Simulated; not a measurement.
**C8H16N2OTi: single points with varied inputs**

How do the results and run time of C8H16N2OTi respond when the settings are drawn wide?

Program: an electronic-structure code, Gaussian basis. Level of theory: the settings change from run to run. These are calculated values, not measurements.

## (1) The relaxed structure

An earlier PBE0-D4 in a triple-zeta def2 set relaxation fixed the geometry.

SMILES `C[O][Ti]1234([NH2])([N](C)C)[C@H]5[C@@H]1[C@@H]2[C@@H]3[C@H]54`, 28 atoms, charge 0, spin multiplicity 1.

Atoms are counted from 1 here; the program's logs count them from 0.

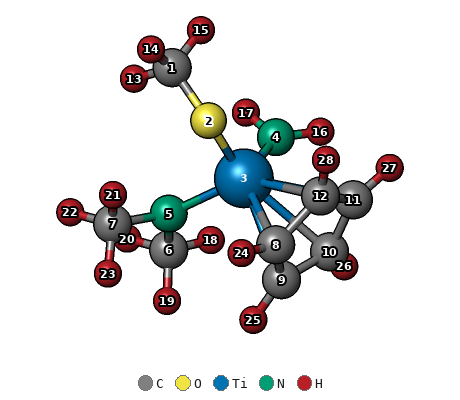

The structure; carbon grey, oxygen yellow, titanium blue, nitrogen teal, hydrogen red; atoms are numbered from 1 in the order of the file.

Coordinates:

```
C    -1.28639   -0.66329   -2.64855
O    -0.17313   -0.72268   -1.81232
Ti   -0.04631   -0.49343   -0.00601
N    -1.54281   -1.29741    0.85442
N    -0.56380    1.33898    0.09728
C    -0.98957    1.94966    1.32958
C    -0.17858    2.32049   -0.88401
C     2.31367   -0.54050   -0.02741
C     1.91534   -0.05280    1.23981
C     1.26366   -1.09929    1.91738
C     1.26019   -2.23240    1.07094
C     1.92176   -1.89017   -0.12079
H    -1.88586    0.23834   -2.46097
H    -0.96548   -0.64828   -3.69668
H    -1.93545   -1.53574   -2.50397
H    -1.60009   -2.08707    1.47719
H    -2.47349   -0.97179    0.62586
H    -1.30920    1.18977    2.04433
H    -0.18728    2.54457    1.79577
H    -1.83463    2.63265    1.15624
H     0.11202    1.83832   -1.81841
H    -1.00814    3.01121   -1.09549
H     0.66916    2.93516   -0.54058
H     2.80269    0.03168   -0.80239
H     2.06532    0.95037    1.61021
H     0.80895   -1.03632    2.89469
H     0.81055   -3.18894    1.29259
H     2.03688   -2.52110   -0.98870
```

## (2) revPBE/ANO-RCC-VTZP

Set apart from the defaults: D4 dispersion.

Input file in.yaml:

```yaml
crystal:
  periodic: [false, false, false]
  atoms:
    - {symbol: C, position_ang: [-1.286389, -0.663294, -2.648555]}
    - {symbol: O, position_ang: [-0.173128, -0.722677, -1.812321]}
    - {symbol: Ti, position_ang: [-0.046314, -0.493430, -0.006011]}
    - {symbol: N, position_ang: [-1.542809, -1.297408, 0.854415]}
    - {symbol: N, position_ang: [-0.563796, 1.338982, 0.097285]}
    - {symbol: C, position_ang: [-0.989569, 1.949660, 1.329579]}
    - {symbol: C, position_ang: [-0.178585, 2.320489, -0.884010]}
    - {symbol: C, position_ang: [2.313673, -0.540504, -0.027409]}
    - {symbol: C, position_ang: [1.915338, -0.052801, 1.239805]}
    - {symbol: C, position_ang: [1.263656, -1.099294, 1.917378]}
    - {symbol: C, position_ang: [1.260193, -2.232405, 1.070939]}
    - {symbol: C, position_ang: [1.921757, -1.890172, -0.120789]}
    - {symbol: H, position_ang: [-1.885855, 0.238342, -2.460974]}
    - {symbol: H, position_ang: [-0.965479, -0.648280, -3.696680]}
    - {symbol: H, position_ang: [-1.935450, -1.535743, -2.503966]}
    - {symbol: H, position_ang: [-1.600089, -2.087066, 1.477192]}
    - {symbol: H, position_ang: [-2.473491, -0.971793, 0.625860]}
    - {symbol: H, position_ang: [-1.309195, 1.189773, 2.044331]}
    - {symbol: H, position_ang: [-0.187284, 2.544571, 1.795767]}
    - {symbol: H, position_ang: [-1.834633, 2.632651, 1.156242]}
    - {symbol: H, position_ang: [0.112018, 1.838319, -1.818407]}
    - {symbol: H, position_ang: [-1.008135, 3.011214, -1.095488]}
    - {symbol: H, position_ang: [0.669155, 2.935162, -0.540578]}
    - {symbol: H, position_ang: [2.802687, 0.031679, -0.802391]}
    - {symbol: H, position_ang: [2.065322, 0.950373, 1.610206]}
    - {symbol: H, position_ang: [0.808949, -1.036315, 2.894688]}
    - {symbol: H, position_ang: [0.810551, -3.188945, 1.292585]}
    - {symbol: H, position_ang: [2.036881, -2.521099, -0.988696]}
basis:
  gaussian: {orbitals: ANO-RCC-VTZP}
hamiltonian: {xc: {name: revPBE}, dispersion: d4}
output: {forces: true}
```

Run with:

```console
> dft run in.yaml --threads 11 --pin off --events-out ev --progress --plain --max-ram 174080MiB --backend cuda --devices 0, --max-vram 75GiB
```

What it wrote, cut to the lines that bear on the results:

```text
Functional definition: revPBE
  name "revPBE"
  cite "Zhang & Yang, Phys. Rev. Lett. 80, 890 (1998) doi:10.1103/PhysRevLett.80.890"
  cite "Perdew, Burke & Ernzerhof, Phys. Rev. Lett. 77, 3865 (1996) doi:10.1103/PhysRevLett.77.3865"
[...]
3805 factors; their error is unknown
[...]
mean field -36827.30216149 eV, -1353.3783919926 hartree, gradient 2.1e-5 eV, S^2 0.000000; 0 other end points of the search recorded, 0 dependent functions left out
[...]
reference -36827.30231898 eV, -1353.3783977805 hartree; 54, 54 occupied and 559, 559 virtual orbitals, 3805 factors
Total energy: -36829.70257767 eV, -1353.4666056604 hartree
Relativity: scalar
Atom 0 at    -1.286389    -0.663294    -2.648555 Å, force    -0.278951     0.025574    -0.206864 eV/Å
Atom 1 at    -0.173128    -0.722677    -1.812321 Å, force     0.468976    -0.073233    -0.061861 eV/Å
Atom 2 at    -0.046314    -0.493430    -0.006011 Å, force     0.190638    -0.058401     0.122361 eV/Å
Atom 3 at    -1.542809    -1.297408     0.854415 Å, force     0.068076     0.012751     0.010916 eV/Å
Atom 4 at    -0.563796     1.338982     0.097285 Å, force    -0.088328    -0.155262    -0.066440 eV/Å
Atom 5 at    -0.989569     1.949660     1.329579 Å, force    -0.079818     0.057393     0.223416 eV/Å
Atom 6 at    -0.178585     2.320489    -0.884010 Å, force     0.067046     0.126105    -0.197149 eV/Å
[...]
Atom 12 at    -1.885855     0.238342    -2.460974 Å, force    -0.147845     0.192665     0.033830 eV/Å
Atom 13 at    -0.965479    -0.648280    -3.696680 Å, force     0.057524     0.002164    -0.256185 eV/Å
Atom 14 at    -1.935450    -1.535743    -2.503966 Å, force    -0.160420    -0.193628     0.023040 eV/Å
Atom 15 at    -1.600089    -2.087066     1.477192 Å, force    -0.057016    -0.258979     0.211118 eV/Å
Atom 16 at    -2.473491    -0.971793     0.625860 Å, force    -0.316216     0.081019    -0.044244 eV/Å
Atom 17 at    -1.309195     1.189773     2.044331 Å, force    -0.054451    -0.138522     0.142685 eV/Å
Atom 18 at    -0.187284     2.544571     1.795767 Å, force     0.162375     0.130657     0.104417 eV/Å
Atom 19 at    -1.834633     2.632651     1.156242 Å, force    -0.184034     0.158628    -0.028042 eV/Å
Atom 20 at     0.112018     1.838319    -1.818407 Å, force     0.059951    -0.077658    -0.176524 eV/Å
Atom 21 at    -1.008135     3.011214    -1.095488 Å, force    -0.170447     0.163795    -0.049758 eV/Å
Atom 22 at     0.669155     2.935162    -0.540578 Å, force     0.178930     0.139490     0.067988 eV/Å
Atom 23 at     2.802687     0.031679    -0.802391 Å, force     0.090951     0.111631    -0.149865 eV/Å
Atom 24 at     2.065322     0.950373     1.610206 Å, force     0.025601     0.189298     0.067564 eV/Å
Atom 25 at     0.808949    -1.036315     2.894688 Å, force    -0.087711     0.010867     0.185233 eV/Å
Atom 26 at     0.810551    -3.188945     1.292585 Å, force    -0.089130    -0.183818     0.045026 eV/Å
Atom 27 at     2.036881    -2.521099    -0.988696 Å, force     0.025012    -0.123186    -0.166228 eV/Å
Dipole moment:    -0.212225     0.073854     0.102517 e Å
```

Wall time 12 s (1 × H100 with 11 threads of AMD EPYC 7R13, shared host); peak host memory 2 GiB.

Largest force 0.522 eV/Å, dipole 1.19 D.

## (3) r2SCAN50/aug-cc-pVDZ

Set apart from the defaults: D3(BJ) dispersion.

Edit in.yaml of step 2 so:

```diff
@@ -32,4 +32,3 @@
 basis:
-  gaussian: {orbitals: ANO-RCC-VTZP}
-hamiltonian: {xc: {name: revPBE}, dispersion: d4}
-output: {forces: true}
+  gaussian: {orbitals: aug-cc-pVDZ}
+hamiltonian: {xc: {name: r2SCAN50}, dispersion: d3bj}
```

The command is unchanged.

What it wrote, cut to the lines that bear on the results:

```text
Warning: the engine holds no damping parameters fitted to this dispersion correction and functional, so the run takes those fitted to r2scan50 beside the three-body term, which d3bj leaves out (hamiltonian.dispersion, under Limitations)
Functional definition: r2SCAN50
  name "r2SCAN50"
  cite "Bursch, Neugebauer, Ehlert & Grimme, J. Chem. Phys. 156, 134105 (2022) doi:10.1063/5.0086040"
  cite "Furness, Kaplan, Ning, Perdew & Sun, J. Phys. Chem. Lett. 11, 8208 (2020) doi:10.1021/acs.jpclett.0c02405"
  cite "Furness, Kaplan, Ning, Perdew & Sun, J. Phys. Chem. Lett. 11, 9248 (2020) doi:10.1021/acs.jpclett.0c03077"
  parent r2scan
[...]
4535 factors; their error is unknown
[...]
mean field -36691.30828681 eV, -1348.3807092782 hartree, gradient 5.3e-5 eV, S^2 0.000000; 0 other end points of the search recorded, 0 dependent functions left out
reference -36691.30831737 eV, -1348.3807104014 hartree; 54, 54 occupied and 402, 402 virtual orbitals, 4535 factors
Total energy: -36691.67618316 eV, -1348.3942292197 hartree
```

It took 5.5 s on 1 × H100 with 11 threads of AMD EPYC 7R13, shared host; peak host memory 2 GiB.

## (4) RPA/STO-3G

This run has a point charge of 2.00 e beside it.

Edit in.yaml of step 3 so:

```diff
@@ -32,3 +32,4 @@
 basis:
-  gaussian: {orbitals: aug-cc-pVDZ}
-hamiltonian: {xc: {name: r2SCAN50}, dispersion: d3bj}
+  gaussian: {orbitals: STO-3G, point_charges: [{charge: 2.00, position_ang: [5.844, 0.914, -0.696]}]}
+hamiltonian: {xc: {name: HF}}
+correlation: {method: rpa}
```

Run with:

```console
> dft run in.yaml --threads 11 --pin off --events-out ev --progress --plain --max-ram 174080MiB --backend cpu
```

What it wrote:

```text
Functional definition: HF
  name "HF"
  cite "Fock, Z. Phys. 61, 126 (1930) doi:10.1007/BF01340294"
  parent pbe
  exchange = exact_x
  correlation = 0
1269 factors; integrals over basis functions are off by at most 5.9e-5 eV
mean field evaluation 1: about -36183.1753 eV, gradient 4.0e1 eV
mean field evaluation 2: about -36183.7519 eV, gradient 4.0e1 eV
mean field evaluation 4: about -36188.7949 eV, gradient 3.9e0 eV
mean field evaluation 8: about -36188.8439 eV, gradient 1.1e-4 eV
mean field -36188.84389002 eV, -1329.9154832789 hartree, gradient 2.2e-6 eV, S^2 0.000000; 0 other end points of the search recorded, 0 dependent functions left out
16 core orbitals not correlated: weight in the atoms' cores, before any rotation towards them, 1.000 or more for the frozen orbitals, at most 0.000 for the correlated occupied ones
reference -36188.84389002 eV, -1329.9154832789 hartree; 38, 38 occupied and 35, 35 virtual orbitals, 1269 factors
Total energy: -36211.84169271 eV, -1330.7606369391 hartree
```

Run time: 1.1 s. Hardware: 11 threads of AMD EPYC 7R13, shared host; peak memory 2 GiB.

## (5) HSE06/cc-pVTZ-DK

Set apart from the defaults: finite nuclei, high accuracy.

Edit in.yaml of step 4 so:

```diff
@@ -32,4 +32,5 @@
 basis:
-  gaussian: {orbitals: STO-3G, point_charges: [{charge: 2.00, position_ang: [5.844, 0.914, -0.696]}]}
-hamiltonian: {xc: {name: HF}}
-correlation: {method: rpa}
+  gaussian: {orbitals: cc-pVTZ-DK, nuclear_model: gaussian}
+hamiltonian: {xc: {name: HSE06}}
+accuracy: high
+output: {forces: true}
```

Run with:

```console
> dft run in.yaml --threads 11 --pin off --events-out ev --progress --plain --max-ram 174080MiB --backend cuda --devices 0, --max-vram 75GiB
```

What it wrote, cut to the lines that bear on the results:

```text
Functional definition: HSE06
  name "HSE06"
  cite "Heyd, Scuseria & Ernzerhof, J. Chem. Phys. 118, 8207 (2003) doi:10.1063/1.1564060"
  cite "Krukau, Vydrov, Izmaylov & Scuseria, J. Chem. Phys. 125, 224106 (2006) doi:10.1063/1.2404663"
  cite "Heyd & Scuseria, J. Chem. Phys. 120, 7274 (2004) doi:10.1063/1.1668634"
  cite "Ernzerhof & Perdew, J. Chem. Phys. 109, 3313 (1998) doi:10.1063/1.476928"
  cite "Perdew, Burke & Ernzerhof, Phys. Rev. Lett. 77, 3865 (1996) doi:10.1103/PhysRevLett.77.3865"
  parent pbe
[...]
  # The whole range is PBE's own exchange, as in plane waves. The composition of these papers is wPBEh.
[...]
11645 factors; integrals over basis functions are off by at most 8.8e-8 eV
190 factors; integrals over basis functions are off by at most 2.1e-9 eV
[...]
Atom 18 at    -0.187284     2.544571     1.795767 Å, force    -0.016245    -0.001989    -0.000039 eV/Å
Atom 19 at    -1.834633     2.632651     1.156242 Å, force     0.011590    -0.005115     0.007063 eV/Å
Atom 20 at     0.112018     1.838319    -1.818407 Å, force    -0.007806     0.013865     0.013209 eV/Å
Atom 21 at    -1.008135     3.011214    -1.095488 Å, force     0.014918    -0.003052     0.001255 eV/Å
Atom 22 at     0.669155     2.935162    -0.540578 Å, force    -0.013221     0.000342    -0.009463 eV/Å
Atom 23 at     2.802687     0.031679    -0.802391 Å, force    -0.000772    -0.016053     0.018318 eV/Å
Atom 24 at     2.065322     0.950373     1.610206 Å, force     0.003245    -0.023288    -0.005139 eV/Å
Atom 25 at     0.808949    -1.036315     2.894688 Å, force     0.017166    -0.004614    -0.017322 eV/Å
Atom 26 at     0.810551    -3.188945     1.292585 Å, force     0.012933     0.018238    -0.002227 eV/Å
Atom 27 at     2.036881    -2.521099    -0.988696 Å, force     0.003192     0.010752     0.020094 eV/Å
Dipole moment:    -0.183313     0.060382     0.132283 e Å
```

Run time: 22 s. Hardware: 1 × H100 with 11 threads of AMD EPYC 7R13, shared host; peak host memory 3.4 GiB.

Largest force 0.078 eV/Å, dipole 1.12 D.

## (6) wB97X/def2-TZVPD

Options: atoms shaken by 0.08 Å.

Input file in.yaml:

```yaml
crystal:
  periodic: [false, false, false]
  atoms:
    - {symbol: C, position_ang: [-1.224619, -0.620631, -2.755388]}
    - {symbol: O, position_ang: [-0.169386, -0.636113, -1.883462]}
    - {symbol: Ti, position_ang: [-0.209750, -0.444188, 0.042993]}
    - {symbol: N, position_ang: [-1.516176, -1.281272, 0.909673]}
    - {symbol: N, position_ang: [-0.684557, 1.327469, 0.051218]}
    - {symbol: C, position_ang: [-1.049721, 1.949015, 1.300863]}
    - {symbol: C, position_ang: [-0.146891, 2.254089, -0.978561]}
    - {symbol: C, position_ang: [2.315282, -0.659840, -0.093652]}
    - {symbol: C, position_ang: [1.915010, -0.199817, 1.194073]}
    - {symbol: C, position_ang: [1.212078, -0.940278, 2.072291]}
    - {symbol: C, position_ang: [1.216579, -2.266980, 1.122879]}
    - {symbol: C, position_ang: [1.893754, -1.864057, -0.108081]}
    - {symbol: H, position_ang: [-1.936129, 0.298472, -2.400186]}
    - {symbol: H, position_ang: [-0.974146, -0.688532, -3.643180]}
    - {symbol: H, position_ang: [-1.904545, -1.457896, -2.479751]}
    - {symbol: H, position_ang: [-1.587488, -2.036926, 1.502339]}
    - {symbol: H, position_ang: [-2.563276, -0.875034, 0.564076]}
    - {symbol: H, position_ang: [-1.346163, 1.177456, 2.060236]}
    - {symbol: H, position_ang: [-0.137743, 2.599769, 1.731801]}
    - {symbol: H, position_ang: [-1.852715, 2.575243, 1.201588]}
    - {symbol: H, position_ang: [0.101261, 2.008651, -1.827516]}
    - {symbol: H, position_ang: [-1.042842, 2.954837, -1.212714]}
    - {symbol: H, position_ang: [0.614343, 2.855367, -0.496740]}
    - {symbol: H, position_ang: [2.852334, 0.024826, -0.803076]}
    - {symbol: H, position_ang: [2.103819, 0.922489, 1.792215]}
    - {symbol: H, position_ang: [0.861817, -1.068725, 2.786054]}
    - {symbol: H, position_ang: [0.794021, -3.258138, 1.366168]}
    - {symbol: H, position_ang: [1.900475, -2.522316, -1.017941]}
basis:
  gaussian: {orbitals: def2-TZVPD}
hamiltonian: {xc: {name: wB97X}}
output: {forces: true}
```

The command is unchanged.

What it wrote, cut to the lines that bear on the results:

```text
Functional definition: wB97X
  name "wB97X"
  cite "Chai & Head-Gordon, J. Chem. Phys. 128, 084106 (2008) doi:10.1063/1.2834918"
  cite "Becke, J. Chem. Phys. 107, 8554 (1997) doi:10.1063/1.475007"
[...]
  # The coefficients of nought are those of the uniform gas.
[...]
      + exact_x_lr(omega)
[...]
      + integral(e_c_pw_opposite_spin*poly(b97_u_opposite, 1, cos1, cos2, cos3, cos4))
3221 factors; their error is unknown
1122 factors; integrals over basis functions are off by at most 2.6e-6 eV
[...]
mean field -36695.05831581 eV, -1348.5185203022 hartree, gradient 5.5e-5 eV, S^2 0.000000; 0 other end points of the search recorded, 0 dependent functions left out
[...]
reference -36695.05824363 eV, -1348.5185176497 hartree; 54, 54 occupied and 548, 548 virtual orbitals, 3221 factors
Total energy: -36695.05824363 eV, -1348.5185176497 hartree
[...]
Atom 18 at    -0.137743     2.599769     1.731801 Å, force    -1.843081    -1.369546    -0.704689 eV/Å
Atom 19 at    -1.852715     2.575243     1.201588 Å, force    -2.214129     1.947620    -0.414881 eV/Å
Atom 20 at     0.101261     2.008651    -1.827516 Å, force     2.884577    -4.093550    -8.452006 eV/Å
Atom 21 at    -1.042842     2.954837    -1.212714 Å, force     1.375751    -0.486030     0.474101 eV/Å
Atom 22 at     0.614343     2.855367    -0.496740 Å, force     0.392196     0.344905    -0.058532 eV/Å
Atom 23 at     2.852334     0.024826    -0.803076 Å, force    -0.741694    -1.228773     0.642679 eV/Å
Atom 24 at     2.103819     0.922489     1.792215 Å, force     0.042340    -2.672714    -2.782746 eV/Å
Atom 25 at     0.861817    -1.068725     2.786054 Å, force    -9.727588    -2.104318    21.115820 eV/Å
Atom 26 at     0.794021    -3.258138     1.366168 Å, force     0.263220     0.718146    -0.335099 eV/Å
Atom 27 at     1.900475    -2.522316    -1.017941 Å, force     0.146346     0.516762     1.139042 eV/Å
Dipole moment:    -0.395618     0.147135     0.232239 e Å
```

Run time: 6.5 s. Hardware: 1 × H100 with 11 threads of AMD EPYC 7R13, shared host; peak host memory 2 GiB.

Largest force 27.443 eV/Å, dipole 2.31 D.

## (7) wB97X/def2-SVPD

Set apart from the defaults: atoms shaken by 0.03 Å.

Input file in.yaml:

```yaml
crystal:
  periodic: [false, false, false]
  atoms:
    - {symbol: C, position_ang: [-1.293839, -0.684857, -2.675587]}
    - {symbol: O, position_ang: [-0.111391, -0.734895, -1.803652]}
    - {symbol: Ti, position_ang: [-0.044058, -0.502338, 0.037669]}
    - {symbol: N, position_ang: [-1.545626, -1.349654, 0.872396]}
    - {symbol: N, position_ang: [-0.568378, 1.341742, 0.130636]}
    - {symbol: C, position_ang: [-0.987761, 1.889103, 1.302423]}
    - {symbol: C, position_ang: [-0.138871, 2.316304, -0.948744]}
    - {symbol: C, position_ang: [2.307486, -0.447153, -0.027611]}
    - {symbol: C, position_ang: [1.906716, 0.030405, 1.239032]}
    - {symbol: C, position_ang: [1.269039, -1.138777, 1.884141]}
    - {symbol: C, position_ang: [1.249491, -2.215779, 1.083512]}
    - {symbol: C, position_ang: [1.875654, -1.868814, -0.160236]}
    - {symbol: H, position_ang: [-1.818685, 0.239388, -2.466088]}
    - {symbol: H, position_ang: [-0.964238, -0.588575, -3.712866]}
    - {symbol: H, position_ang: [-1.937007, -1.513774, -2.488728]}
    - {symbol: H, position_ang: [-1.602250, -2.116964, 1.454170]}
    - {symbol: H, position_ang: [-2.479563, -0.970059, 0.645244]}
    - {symbol: H, position_ang: [-1.338227, 1.177747, 2.063104]}
    - {symbol: H, position_ang: [-0.144967, 2.537958, 1.796420]}
    - {symbol: H, position_ang: [-1.855091, 2.606633, 1.115844]}
    - {symbol: H, position_ang: [0.063523, 1.870995, -1.809680]}
    - {symbol: H, position_ang: [-1.002904, 2.986729, -1.106449]}
    - {symbol: H, position_ang: [0.688213, 2.884360, -0.559452]}
    - {symbol: H, position_ang: [2.818639, 0.067341, -0.838404]}
    - {symbol: H, position_ang: [2.101987, 0.949924, 1.536236]}
    - {symbol: H, position_ang: [0.806224, -1.033589, 2.884998]}
    - {symbol: H, position_ang: [0.802407, -3.182896, 1.308433]}
    - {symbol: H, position_ang: [1.997304, -2.515470, -0.965900]}
basis:
  gaussian: {orbitals: def2-SVPD}
hamiltonian: {xc: {name: wB97X}}
output: {forces: true}
```

Same command.

What it wrote, cut to the lines that bear on the results:

```text
Functional definition: wB97X
  name "wB97X"
  cite "Chai & Head-Gordon, J. Chem. Phys. 128, 084106 (2008) doi:10.1063/1.2834918"
  cite "Becke, J. Chem. Phys. 107, 8554 (1997) doi:10.1063/1.475007"
[...]
  # The coefficients of nought are those of the uniform gas.
[...]
      + exact_x_lr(omega)
[...]
      + integral(e_c_pw_opposite_spin*poly(b97_u_opposite, 1, cos1, cos2, cos3, cos4))
3357 factors; their error is unknown
1143 factors; integrals over basis functions are off by at most 1.7e-6 eV
[...]
mean field -36685.10060983 eV, -1348.1525813571 hartree, gradient 5.4e-5 eV, S^2 0.000000; 0 other end points of the search recorded, 0 dependent functions left out
[...]
reference -36685.10054226 eV, -1348.1525788739 hartree; 54, 54 occupied and 331, 331 virtual orbitals, 3357 factors
Total energy: -36685.10054226 eV, -1348.1525788739 hartree
[...]
Atom 18 at    -0.144967     2.537958     1.796420 Å, force    -1.164654    -0.736054    -0.395682 eV/Å
Atom 19 at    -1.855091     2.606633     1.115844 Å, force     0.636807    -0.420237     0.342191 eV/Å
Atom 20 at     0.063523     1.870995    -1.809680 Å, force     1.212463    -2.471299    -4.047189 eV/Å
Atom 21 at    -1.002904     2.986729    -1.106449 Å, force     0.188775     0.216883    -0.034622 eV/Å
Atom 22 at     0.688213     2.884360    -0.559452 Å, force     0.781226     0.625500     0.043420 eV/Å
Atom 23 at     2.818639     0.067341    -0.838404 Å, force    -0.073082     0.268267     0.065507 eV/Å
Atom 24 at     2.101987     0.949924     1.536236 Å, force     0.616103     4.541138     2.024908 eV/Å
Atom 25 at     0.806224    -1.033589     2.884998 Å, force     0.235174    -0.297726    -0.508894 eV/Å
Atom 26 at     0.802407    -3.182896     1.308433 Å, force    -0.011686     0.036894     0.016279 eV/Å
Atom 27 at     1.997304    -2.515470    -0.965900 Å, force     0.224579    -0.962695    -1.687378 eV/Å
Dipole moment:    -0.169407     0.059739     0.078389 e Å
```

It took 4.7 s on 1 × H100 with 11 threads of AMD EPYC 7R13, shared host; peak host memory 2 GiB.

Largest force 7.206 eV/Å, dipole 0.94 D.

(Continued in part 2 of 2.)
